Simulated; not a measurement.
# Effective band structure of LiHg3

How much of the parent's band structure survives the superstructure in LiHg3? Spin–orbit coupling is left out of the bands unless a step names it.

Program: an electronic-structure code. Level of theory: DFT, LDA, plane-wave PAW, default files, scalar-relativistic. Results are calculated unless marked as measured.

### 1. Starting point

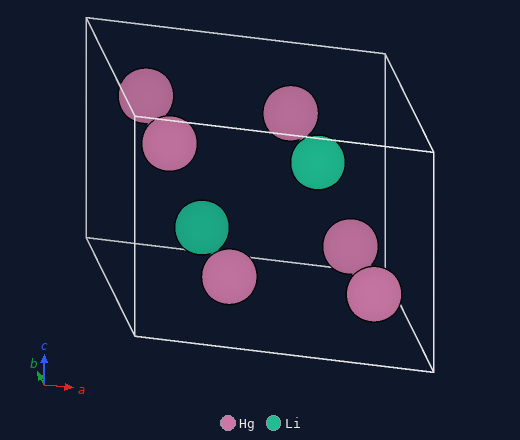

The cell as given, from a free direction (mercury pink, lithium teal).

### 2. Effective bands

The supercell folds the bands of 4 small cells together. Projecting each state on the small cell's wave vectors undoes that and gives the initial-state part of what angle-resolved photoemission maps, without matrix elements.

File input.yaml:

```yaml
crystal:
  lattice:
    - [6.5264294368, 0.0, 0.0]
    - [-3.2632147184, 5.6520536883, 0.0]
    - [0.0, 0.0, 4.7104625]
  atoms:
    - { symbol: Hg, position: [0.828101095, 0.171898905, 0.25] }
    - { symbol: Hg, position: [0.34379781, 0.171898905, 0.25] }
    - { symbol: Hg, position: [0.828101095, 0.65620219, 0.25] }
    - { symbol: Hg, position: [0.171898905, 0.828101095, 0.75] }
    - { symbol: Hg, position: [0.65620219, 0.828101095, 0.75] }
    - { symbol: Hg, position: [0.171898905, 0.34379781, 0.75] }
    - { symbol: Li, position: [0.3333333333, 0.6666666667, 0.25] }
    - { symbol: Li, position: [0.6666666667, 0.3333333333, 0.75] }
kpoints:
  mp_grid: { grid: [6, 6, 8] }
  band_path:
    path:
      - [[0.0, 0.0, 0.0], [0.5, 0.0, 0.0], [0.333333, 0.333333, 0.0], [0.0, 0.0, 0.0], [0.0, 0.0, 0.5], [0.5, 0.0, 0.5], [0.333333, 0.333333, 0.5], [0.0, 0.0, 0.5]]
      - [[0.5, 0.0, 0.5], [0.5, 0.0, 0.0]]
      - [[0.333333, 0.333333, 0.5], [0.333333, 0.333333, 0.0]]
    npoints: 5
scf:
  occupations: { method: fermi_dirac, width: 0.05 }
  n_extra_bands: 11
hamiltonian:
  xc: lda
  pseudopotentials: { kind: paw }
output:
  forces: true
  stress: true
  dos:
    projected: true
    de: 0.05
    e_range: [-30, 12]
    nscf_kmesh: { grid: [12, 12, 10] }
  fatbands: true
  eigenstates:
    kpoints:
      - [0.0, 0.0, 0.0]
      - [0.08333333, 0.0, 0.0]
      - [0.16666667, 0.0, 0.0]
      - [0.25, 0.0, 0.0]
      - [0.33333333, 0.0, 0.0]
      - [0.41666667, 0.0, 0.0]
      # [... 46 more points ...]
      - [-0.27777833, -0.444445, 0.5]
      - [-0.333334, -0.333334, 0.5]
    e_range: [-9.0, 4.0]
    unfold: { supercell_matrix: [[2, 0, 0], [0, 2, 0], [0, 0, 1]] }
  write_density: true
  write_potential: true
  elf: true
  volumetric_format: npy
```

Started as:

```
dft run input.yaml --threads 4 --pin off --max-ram 10240MiB --backend cpu --events-out ev --progress --plain --runs-dir out
```

Numbers of over 12 decimals in the logs are rounded to 6 here.

Log:

```text
scf.n_extra_bands = 11 over 63 filled bands (N_el = 126.0): the run solves 74 bands
Engine: dft, x86_64-unknown-linux-gnu
Pseudopotentials: kind: paw
Pseudopotential: Hg, paw, valence charge 20, recommended cutoff 420 eV (normal), Hg.paw
Pseudopotential: Li, paw, valence charge 3, recommended cutoff 420 eV (normal), Li.paw
Functional definition: SPW92
  exchange = slater_x
  correlation = pw_c
Crystal: 8 atoms, lattice volume = 173.758 Å³
Basis set: ecut = 420 eV, 3387 PW (Γ)
Bands: 74, of which v1, the nominal top of the filled ones, is band 63 counted from 1 (62 counted from 0)
Symmetry: 24 space group operations
Space group: P63/mmc (ITA 194), of the structure as read, at distance tolerance 5.6e-5 Å
k-points: 35 of 288
Non-local potential: Hg, projectors of the file, l = 0: 3, l = 1: 2, l = 2: 2, l = 3: 1
Non-local potential: Li, projectors of the file, l = 0: 3, l = 1: 2, l = 2: 1
PAW form: soft (Blöchl's): semilocal exchange-correlation on the pseudo side does not see the compensation charge
PAW frozen core: Hg, regenerated for the run's functional, and the local potential with it (the file was generated under x = pbe(κ = 0.804, μ = 0.219515), c = pbe(β = 0.066725))
PAW one-centre angular grid: Hg, 590 points (default); XC on 64 Gauss nodes
PAW one-centre angular grid: Li, 110 points (default); XC on 64 Gauss nodes
Initial density: superposition of atomic densities (neutral atoms: chi_scale 0, normalization atom), corrected by the library's trained network
Initial wavefunctions: pseudopotential atomic-orbital guess
Functional: x = slater, c = lda
SCF iter   1: F=—  HF=-81539.879816 eV  |F-HF|=—  |Δ(HF+E_count)|=         —  Δρ=5.41e-3  dr2=3.40e-2  ethr=1.77e-3  ⟨swp⟩=6.2  Hψ=8758  notcnv=0  defer=23
preconditioner: auto → Kerker (q_TF=auto, 2.586 Å⁻¹)  [metal: Δε(μ)=0.034 eV  Ē_g=10.054 eV  σ=0.050 eV  W_gap=0.17  n_scr=44 (ndim 8)  ℏωp=24.2 eV  f_vac=0.000  D(μ)=2.55/eV (n_scr^D=8)]
SCF iter   2: F=—  HF=-81539.866945 eV  |F-HF|=—  |Δ(HF+E_count)|=   1.29e-2  Δρ=2.64e-3  dr2=8.83e-3  ethr=2.70e-5  ⟨swp⟩=2.1  Hψ=4541  notcnv=0  defer=85
SCF iter   3: F=—  HF=-81539.863085 eV  |F-HF|=—  |Δ(HF+E_count)|=   3.86e-3  Δρ=6.08e-4  dr2=1.55e-3  ethr=7.01e-6  ⟨swp⟩=2.0  Hψ=3893  notcnv=0  defer=85
SCF iter   4: F=—  HF=-81539.862670 eV  |F-HF|=—  |Δ(HF+E_count)|=   4.15e-4  Δρ=1.96e-4  dr2=2.99e-4  ethr=1.23e-6  ⟨swp⟩=2.0  Hψ=2711  notcnv=0  defer=85
SCF iter   5: F=—  HF=-81539.862577 eV  |F-HF|=—  |Δ(HF+E_count)|=   9.24e-5  Δρ=8.65e-5  dr2=1.28e-5  ethr=2.37e-7  ⟨swp⟩=2.1  Hψ=3665  notcnv=0  defer=85
SCF iter   6: F=—  HF=-81539.862595 eV  |F-HF|=—  |Δ(HF+E_count)|=   1.75e-5  Δρ=2.07e-5  dr2=8.60e-7  ethr=1.01e-8  ⟨swp⟩=2.0  Hψ=3773  notcnv=0  defer=85
SCF iter   7: F=—  HF=-81539.862595 eV  |F-HF|=—  |Δ(HF+E_count)|=   1.93e-8  Δρ=6.90e-6  dr2=1.19e-7  ethr=6.83e-10  ⟨swp⟩=2.1  Hψ=3932  notcnv=0  defer=85
SCF iter   8: F=-81539.862595 eV  HF=-81539.862595 eV  |F-HF|=4.28e-9  |Δ(HF+E_count)|=   7.57e-9  Δρ=1.93e-6  dr2=9.90e-9  ethr=7.94e-11  ⟨swp⟩=12.3  Hψ=15585  notcnv=0
SCF 1 converged in 8 iterations: F = -81539.862595 eV  dr2 = 9.90e-9
  greatest PAW one-centre occupation: 1.000 electrons in one spin orbital (limit 2), on the Hg atom at site 4 (counted from 0), in its partial waves of l = 0
NSCF: frozen V_eff on 48 k-points
NSCF: frozen V_eff on 114 k-points
[...]
SCF converged after 8 iterations
Free energy (F): -81539.862595 eV
Harris-Foulkes:  -81539.862595 eV  (|F-HF|=4.28e-9)
Internal energy: -81539.842822 eV  (E = F + TS)
E sigma→0 (E₀):  -81539.852708 eV
Entropy (-TS):   -0.019773 eV (-2.472 meV/atom)
Fermi energy:    12.268312 eV
--- Per-component energies (eV) ---
  E_band       = -2771.828182
  E_kinetic    = 3668.359869
  E_local      = -17261.842233  (includes V_loc(G=0)·N_el)
  E_nonlocal   = 411.270732
  E_hartree    = 7360.660038
  E_xc         = -1336.432230
  E_vxc        = -1601.500696  (∫ρ·V_xc dr)
  E_paw        = -57966.840892  (= ΣΔE_a)
  E_vpaw       = -2709.448006  (= ΣTr[D̂ρ^β])
  E_aug_tail   = 0.005200  (compensation charges beyond the density's cutoff)
  E_ewald      = -16418.479864
  E_core_change = 3.456556  (= ΣΔE_core)
  E_smearing   = -0.019773  (= −TS)
  E_closure    = 0.000000  (closes the sum)
  Σ components = -81539.862595   (vs F -81539.862595, Δ=0.00e0)
--- Forces (eV/Å), atoms counted from 1 ---
  atom   1  Hg     0.04926294    -0.02844197     0.00000000
  atom   2  Hg    -0.04926294    -0.02844197     0.00000000
  atom   3  Hg     0.00000000     0.05688394     0.00000000
  atom   4  Hg    -0.04926294     0.02844197     0.00000000
  atom   5  Hg     0.04926294     0.02844197     0.00000000
  atom   6  Hg     0.00000000    -0.05688394     0.00000000
  atom   7  Li     0.00000000     0.00000000     0.00000000
  atom   8  Li    -0.00000000    -0.00000000     0.00000000
  max |Σ_I F_I| component: 1.39e-17 eV/Å
--- Stress (GPa, compression-positive) ---
       -4.651867      -0.000000       0.000000
       -0.000000      -4.651867       0.000000
        0.000000       0.000000      -4.644929
  P = ⅓ Tr σ = -4.6496 GPa (-46.496 kbar)
--- Band table (eV; the first three rows and the last of 35) ---
  k-point 0: bands = [... 59 lower, 9.4967, 9.4967, 9.9616, 10.5257, 11.4836, 14.4859, 16.4261, 16.4261, ... 7 higher]
  k-point 1: bands = [... 59 lower, 9.2765, 9.6552, 9.6552, 10.5928, 11.6854, 14.6033, 14.6033, 14.9573, ... 7 higher]
  k-point 2: bands = [... 59 lower, 9.3889, 10.1185, 10.1185, 10.7850, 11.7680, 12.9789, 12.9789, 14.3942, ... 7 higher]
  k-point 34: bands = [... 59 lower, 7.7404, 8.6785, 8.6785, 13.3291, 13.3291, 13.6968, 13.6968, 14.8554, ... 7 higher]
```

Run time: 21 s. Hardware: 4 threads of Intel Xeon Platinum 8488C (Sapphire Rapids), shared host; peak memory 1.1 GiB; 83 s of CPU time.

This step gave:

* free energy: -81539.8626 eV
* energy at zero smearing: -81539.8527 eV
* smearing term TS: 0.01977 eV
* Fermi energy: 12.27 eV
* symmetry operations: 24
* pressure: -4.650 GPa
* zero of energy: Fermi level
* share of occupied states in no projected shell: 0.0327 of the occupied states in the window
* DOS at the Fermi level: 2.491 states/eV/cell

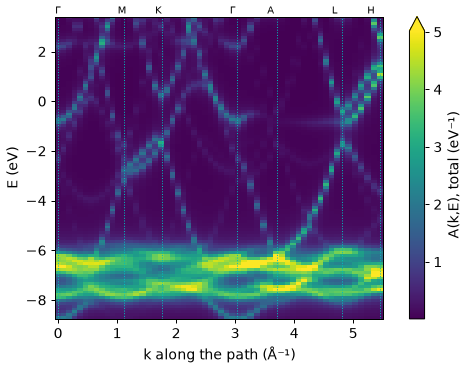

A(k,E), total over k along the path and E. Zero: Fermi level.

The electronic bands at the labelled points (eV, zero at the Fermi level; # counts the bands kept):

```tsv
point	#34	#35	#36	#37	#38	#39	#40	#41
Γ	-2.78	-2.78	-2.31	-1.75	-0.79	2.21	4.15	4.15
M	-3.96	-0.16	0.13	0.98	1.37	1.66	1.66	2.37
K	-1.69	-1.69	0.25	0.69	1.42	1.90	1.90	3.02
Γ	-2.78	-2.78	-2.31	-1.75	-0.79	2.21	4.15	4.15
A	-1.71	-1.71	-1.71	-0.89	-0.89	-0.41	-0.41	-0.41
L	-4.66	-2.51	-2.51	-0.87	-0.87	2.60	2.60	3.73
H	-4.53	-3.59	-3.59	1.06	1.06	1.42	1.42	2.58
A	-1.71	-1.71	-1.71	-0.89	-0.89	-0.41	-0.41	-0.41
jump to L	-4.66	-2.51	-2.51	-0.87	-0.87	2.60	2.60	3.73
M	-3.96	-0.16	0.13	0.98	1.37	1.66	1.66	2.37
jump to H	-4.53	-3.59	-3.59	1.06	1.06	1.42	1.42	2.58
K	-1.69	-1.69	0.25	0.69	1.42	1.90	1.90	3.02
```

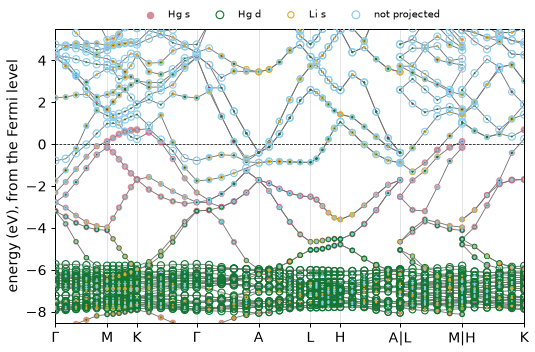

Electronic bands along the path; dots are coloured as in the legend, and their area grows with the weight.

Peaks of A(k,E) at the labelled points: for each region the eleven nearest the zero at most, each over 6 % of that point's highest, and the highest may be left out; weight and spread sum the levels within three half widths or 0.3 eV, so near peaks share levels. Peaks of the spectral function, the first 40 of 42 rows:

```tsv
point	weight on	E (eV)	A (1/eV)	weight near the peak	rms spread of levels (eV)
Γ	total	-7.84	3.797	2.473	0.138
Γ	total	-6.64	5.224	4.898	0.238
Γ	total	-6.22	4.348	4.034	0.201
Γ	total	-2.3	0.696	0.304	0
Γ	total	-0.78	2.066	0.964	0
Γ	total	2.22	1.087	0.507	0
M	total	-7.82	3.923	2.842	0.153
M	total	-7.58	3.477	3.483	0.241
M	total	-7.24	2.388	2.086	0.267
M	total	-6.5	3.507	3.361	0.224
M	total	-6.28	3.527	2.989	0.214
M	total	-3.18	1.572	1.3	0.208
M	total	-2.78	1.641	1.3	0.208
M	total	-2.32	0.729	0.232	0
M	total	-1.74	0.773	0.321	0
M	total	2.22	0.357	0.164	0
K	total	-7.64	3.861	3.623	0.214
K	total	-7.32	4.236	3.614	0.248
K	total	-6.98	2.595	2.278	0.212
K	total	-6.26	4.119	2.991	0.148
K	total	-6.2	4.121	3.237	0.189
K	total	-1.68	3.286	1.536	0
K	total	0.26	1.96	0.918	0.039
K	total	3.02	0.637	0.293	0
A	total	-7.54	5.633	2.83	0.073
A	total	-6.76	4.407	4.017	0.241
A	total	-6.38	6.222	5.388	0.24
L	total	-7.72	3.927	2.904	0.183
L	total	-6.8	3.95	2.661	0.218
L	total	-6.38	2.692	4.204	0.34
L	total	-6.06	4.183	2.686	0.164
L	total	-1.7	2.818	1.286	0
L	total	-0.88	1.722	0.65	0
L	total	-0.4	2.912	1.294	0
H	total	-7.56	4.895	2.504	0.128
H	total	-6.9	6.144	4.269	0.173
H	total	-6.08	2.152	0.978	0.089
H	total	-4.78	0.436	0.171	0.081
H	total	-3.6	0.746	0.33	0
H	total	1.06	4.373	3.242	0.182
```

The DOS has structure finer than the step of the table below, so its rows give means over 1 eV, whole bins alone (the curve runs from -10.2 to 4.58 eV). Peaks (eV: height): total -7.5: 41.2, -6.8: 41.5, -6.2: 32.4; Hg 5d -7.5: 39.1, -6.6: 40.0, -6.2: 31.6; Hg 6s -7.8: 3.61, -5.1: 1.30, -4.4: 1.62, -3.1: 1.87; Hg 6p* 1.7: 1.66, 2.3: 1.93, 2.8: 2.02, 4.1: 2.67; Li 2s -6.8: 0.440, -0.6: 0.512, 2.8: 0.388, 4.2: 0.442.

* holds the states left over by the projection beside any projected weight of its own, shared among the starred shells. DOS against E, zero at the Fermi level; means over each step; values in states/eV/cell:

```tsv
E (eV)	total	Hg 5d	Hg 6s	Hg 6p*	Li 2s	Li 2p*
-9	0.113	0.00416	0.0828	2.3e-4	0.0260	4.8e-5
-8	16.3	14.1	1.91	0.0302	0.213	0.00815
-7	30.1	28.9	0.873	0.0890	0.222	0.0268
-6	16.1	15.3	0.620	0.0401	0.150	0.0118
-5	1.89	0.588	1.09	0.0402	0.165	0.0118
-4	1.99	0.371	1.38	0.0889	0.122	0.0283
-3	2.19	0.252	1.57	0.162	0.154	0.0527
-2	1.96	0.133	1.35	0.277	0.117	0.0917
-1	2.15	0.0781	0.921	0.605	0.346	0.201
0	2.43	0.0567	0.497	1.13	0.362	0.377
1	2.59	0.0470	0.427	1.40	0.255	0.465
2	2.66	0.0363	0.344	1.55	0.209	0.517
3	2.98	0.0311	0.320	1.74	0.312	0.579
4	3.51	0.0292	0.236	2.14	0.398	0.711
```

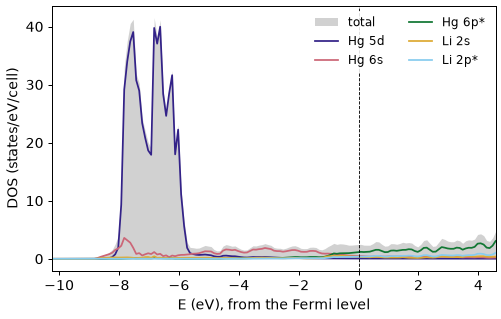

DOS against E.

Sums over each group's atoms; a table of it gives point samples, which can step over narrow peaks. The DOS of the group by E, zero at the Fermi level; values in states/eV:

```tsv
E (eV)	Hg1: Hg 5d	Hg1: Hg 6s	Li7: Li 2s
-9	0	0	0
-8	4.98	1.93	0.220
-7	18.8	0.866	0.239
-6	17.7	0.632	0.163
-5	0.653	1.27	0.180
-4	0.344	1.29	0.0886
-3	0.275	1.73	0.171
-2	0.132	1.34	0.125
-1	0.0760	0.892	0.421
0	0.0581	0.507	0.361
1	0.0442	0.413	0.236
2	0.0311	0.304	0.167
3	0.0325	0.326	0.317
4	0.0331	0.263	0.422
```

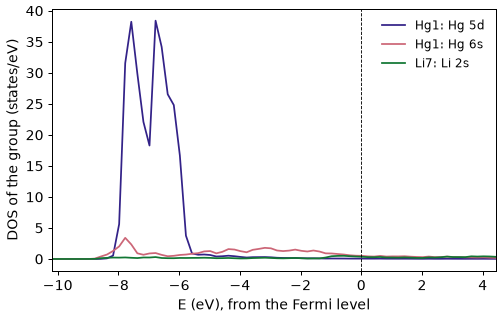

DOS of the group against E.

This run's widths, added to any smearing of the DOS itself: Gaussian 0.1 eV, Lorentzian 0.1 eV plus 0.03 an eV of depth. Table of intensity by binding energy, zero at the Fermi level; values in % of the maximum within 13 eV:

```tsv
binding energy (eV)	21.2 eV	150 eV	400 eV	1486.7 eV	5414.7 eV
-1	0.210	0.182	0.201	0.177	0.189
0	2.00	0.681	1.01	0.547	0.796
1	3.06	1.41	2.26	1.08	1.67
2	2.34	1.78	3.09	1.57	2.36
3	3.03	2.63	4.19	2.37	3.29
4	3.45	3.27	4.50	3.07	3.80
5	6.35	6.10	7.14	5.88	6.50
6	53.3	53.2	53.4	53.1	53.3
7	79.8	79.6	79.9	79.5	79.7
8	36.8	36.8	38.1	36.6	37.3
9	3.28	3.25	3.36	3.22	3.29
10	1.23	1.23	1.26	1.22	1.24
```

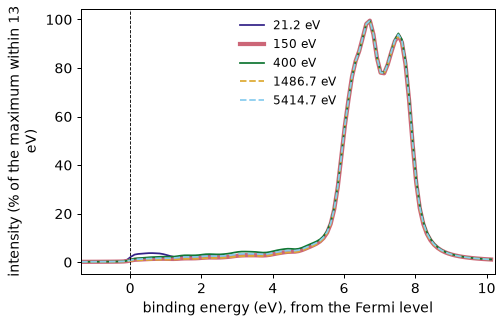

Intensity, plotted against binding energy.

Maxima picked by a test of local sharpness, so broad peaks and shoulders can be missing; peaks within 0.45 eV of a curve's cut are left out. Valence peaks, by row:

```tsv
photon energy (eV)	binding energy (eV)	height (% of the maximum within 13 eV)	main shell	its share (%)
21.2	7.55	93.29	Hg 5d	98.47
21.2	6.7	100	Hg 5d	98.9
150	7.55	93.46	Hg 5d	98.76
150	6.7	100	Hg 5d	99.36
400	7.55	94.41	Hg 5d	97.02
400	6.7	100	Hg 5d	98.61
1487	7.55	93.36	Hg 5d	99.08
1487	6.7	100	Hg 5d	99.58
5415	7.55	93.91	Hg 5d	98.04
5415	6.7	100	Hg 5d	99.12
```

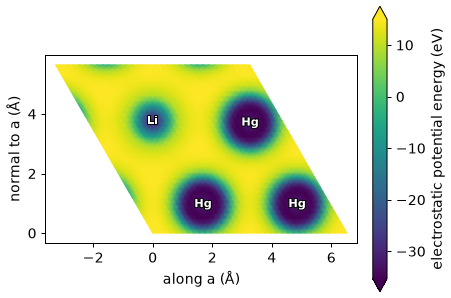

Electrostatic potential energy in the ab plane at fractional z = 0.250, with atoms of Hg and Li within 0.2 Å of it. With pseudopotentials it is smooth inside the atoms' cores, unlike the true potential.

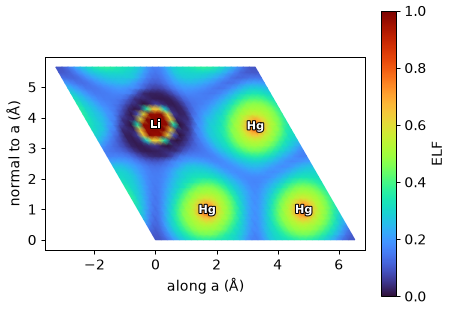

ELF in the ab plane at fractional z = 0.250, with atoms of Hg and Li within 0.2 Å of it. It is the smooth field of the valence electrons, not physical close to the nuclei.

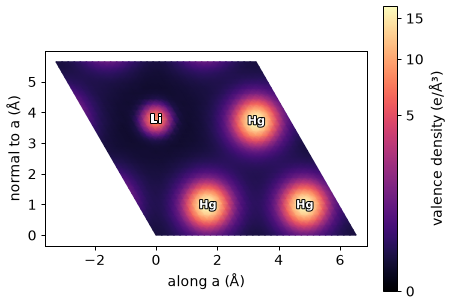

Valence density in the ab plane at fractional z = 0.250, with atoms of Hg and Li within 0.2 Å of it. It is the smooth field of the valence electrons, not physical close to the nuclei. The colour scale is stretched toward low values.

Recipe: projected DOS times atomic cross section and asymmetry factor (linear light, 10° from the polarisation), occupied states only, Fermi edge at 300 K, a Lorentzian width of 0.1 eV growing by 0.03 eV per eV of binding energy, and a resolution of 0.1 eV. Curves are cut 10 eV under the photon energy, above any shell that the free atom's threshold puts out of reach, or at the lower edge of the window: 10.2 eV at 21.2 eV, 10.2 eV at 150 eV, 10.2 eV at 400 eV, 10.2 eV at 1486.7 eV and 10.2 eV at 5414.7 eV. A star in tables and legends marks shells that hold the states left over by the projection (3.3 % of the filled ones), a stand-in for orbitals that the files don't project on. Matrix elements of the solid and inelastic losses aren't modelled, nor non-dipole terms, which matter above 3 keV.

How the area divides among the shells (%):

```tsv
shell	21.2 eV	150 eV	400 eV	1486.7 eV	5414.7 eV
Hg 6s	2.1	2.8	7.3	2.4	5.0
Hg 5d	94.0	96.5	92.2	97.5	94.8
Li 2s	2.3	0.6	0.3	0.0	0.0
```

States with weight above 0.08 nearest the zero at Γ of the zone, within the window kept, -8.8 to 3.4 eV (levels that the program groups as degenerate share a row):

```tsv
E (eV)	weight, total
-6.84	0.87
-6.67	0.60
-6.63	1.04
-6.52	0.17
-6.40	0.71
-6.27	0.15
-6.20	1.33
-2.31	0.30
-0.79	0.96
2.21	0.51
```

States with weight above 0.08 nearest the zero at M of the zone, within the window kept, -8.8 to 3.4 eV (levels that the program groups as degenerate share a row):

```tsv
E (eV)	weight, total
-6.27	0.62
-6.20	0.22
-6.16	0.33
-5.93	0.33
-5.72	0.33
-3.19	0.64
-2.78	0.66
-2.31	0.23
-1.75	0.32
2.21	0.16
```

States with weight above 0.08 nearest the zero at K of the zone, within the window kept, -8.8 to 3.4 eV (levels that the program groups as degenerate share a row):

```tsv
E (eV)	weight, total
-6.46	0.65
-6.35	0.50
-6.29	0.45
-6.15	1.13
-5.81	0.25
-1.69	0.77
-1.69	0.77
0.25	0.91
3.02	0.15
3.02	0.15
```

States with weight above 0.08 nearest the zero at A of the zone, within the window kept, -8.8 to 3.4 eV (levels that the program groups as degenerate share a row):

```tsv
E (eV)	weight, total
-7.76	0.28
-7.61	0.95
-7.52	1.60
-7.05	0.57
-6.78	1.44
-6.41	2.00
-6.21	1.47
-6.07	0.44
-1.71	0.14
-0.41	0.12
```

At this lattice the functional leaves a pressure of -4.6 GPa, which narrows the bands against the functional's own equilibrium. At the Fermi level the DOS is 2.49 states/eV a cell.

### 3. Summary of results

```json
{"least gap of the main run, on its meshes and path": "under 0.05 eV or none", "weight of the stored levels near the edges (6 eV each way at most) held by levels of under half a state": "32 %, in 6.1 levels a point", "strongest listed peak within 13 eV of the zero, at 1486.7 eV": "6.7 eV binding, mostly Hg 5d", "strongest listed peak within 13 eV of the zero, at 21.2 eV": "6.7 eV binding, mostly Hg 5d", "Hg 5d centre of the filled part": "-6.87 eV (10.0 states an atom)"}
```

What this shows: In LiHg3, 46 % of the unfolded weight of the stored levels near the edges (6 eV each way at most) lies in levels of weight 0.8 or more, which follow one band of the small cell, and 32 % in levels under 0.5 (counting the strongest levels, 40 or so a point); close or degenerate levels can share a band's weight without a visible splitting, and the cell has no clear gap on its mesh. At 21.2 eV the valence spectrum has its highest listed peaks within 9.75 eV at 6.7 eV (Hg 5d) and 7.5 eV (Hg 5d). At 1486.7 eV the valence spectrum has its highest listed peaks within 9.75 eV at 6.7 eV (Hg 5d) and 7.5 eV (Hg 5d). The shell named is the one with most of the intensity, cross sections included, not always the one with most states there. The structure comes from a computed Materials Project entry, not from a measurement. Semilocal functionals put filled localised shells such as Hg 5d too near the top of the filled states. Spin–orbit coupling is left out, which matters for the heavy atoms here. The small cell is a construct: the lattice that results if the sites told apart by the superstructure are taken as alike. No such crystal need exist. Point labels of the unfolded spectra are those of the small cell's ideal zone; band tables of other cells use their own zones, and a strained cell shifts the points a little. In an ordered cell, fractional weights come from the new period, which folds the small cell's bands onto each other and mixes them.

[Logs are printed without paths, hosts, clocks, repeated set-up lines and the standing remarks that a program may print on its own settings, such as how far it seeks lower states.]

[Hosts, paths, dates, database ids (printed as entryN), source tags and the programs' standing remarks are cut or masked in the printed files.]

[Maps of the electrostatic potential energy from the program leave out the sawtooth potential of an applied field or a dipole correction, so their vacuum need not be flat; work functions include it.]
